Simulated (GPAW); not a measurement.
# KF (Fm-3m): how ε∞ follows the gap

The empty bands of KF (Fm-3m) are shifted up rigidly by Δ, and ε∞ is computed for each shift.

Symmetry: Fm-3m, No. 225, cubic system. The conventional cell has a = 5.344 Å, b = 5.344 Å, c = 5.344 Å, α = 90.00°, β = 90.00°, γ = 90.00°. K on site a is surrounded by 6 F at 2.67 Å. Around F on site b lie 6 K at 2.67 Å.

Method: GPAW 26.7.0, PBE, RPA, k-mesh 11×11×11, local fields up to 50 eV, Lorentzian half width 0.15 eV.

Launch of the response step: `OMP_NUM_THREADS=1 python df.py`. The series took 77 s in all, its band step included, on 1 thread of Arm Neoverse V2 (shared host).

```
Δ (eV)     ε∞
  0.00  1.911
  0.40  1.887
  0.80  1.865
  1.20  1.844
  1.60  1.824
  2.00      ?
```

With one effective transition at E₀ and fixed dipole strength, ε∞ − 1 = A/(E₀ + Δ), so 1/(ε∞ − 1) is linear in Δ.

Working, on the rows shown:

| x = Δ (eV) | y = 1/(ε∞ − 1) |
| --- | --- |
| 0 | 1.09769 |
| 0.4 | 1.1274 |
| 0.8 | 1.15607 |
| 1.2 | 1.18483 |
| 1.6 | 1.21359 |

Means: x̄ = 0.8, ȳ = 1.1559. Σ(x − x̄)(y − ȳ) = 0.1157, Σ(x − x̄)² = 1.6. Slope = 0.1157 / 1.6 = 0.07231; intercept = ȳ − slope · x̄ = 1.0981. Turned back into ε∞, the line misses the rows shown by at most 0.00032.

Q: Predict the last column of the withheld row from the fit.

A: At x = 2 the line gives y = 1.2427, that is 1.805. The run gave 1.806, so the extrapolation is off by 0.0013, 1.2 % of the range in the table.

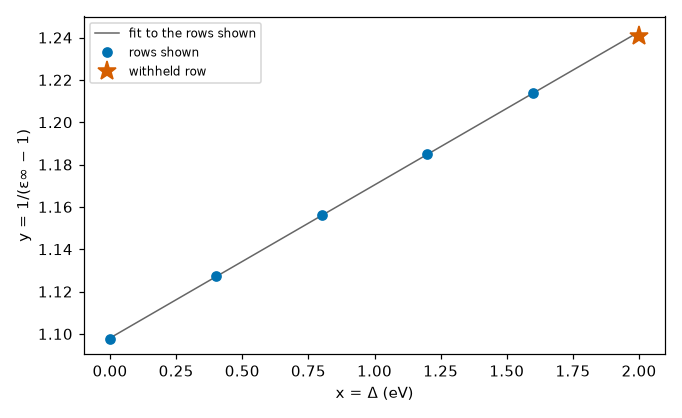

Refitted with all rows, the slope is 0.0716 and the intercept 1.0985. These give E₀ = intercept/slope = 15.3 eV, far above the least direct gap of 6.18 eV: most of the screening comes from transitions well over the edge. Over the first step ε∞ falls by 3 % per eV. Excitons are left out; PBE gaps are as a rule too small. The values come from a sum over the points of one k-mesh and carry its error, which grows as the direct gap shrinks. This version of GPAW has incomplete matrix elements in the optical limit, which can lower ε − 1 by up to a tenth where first-row anions or d states rule.

[Logs are printed without paths, hosts, clocks, repeated set-up lines and the standing remarks that a program may print on its own settings, such as how far it seeks lower states.]
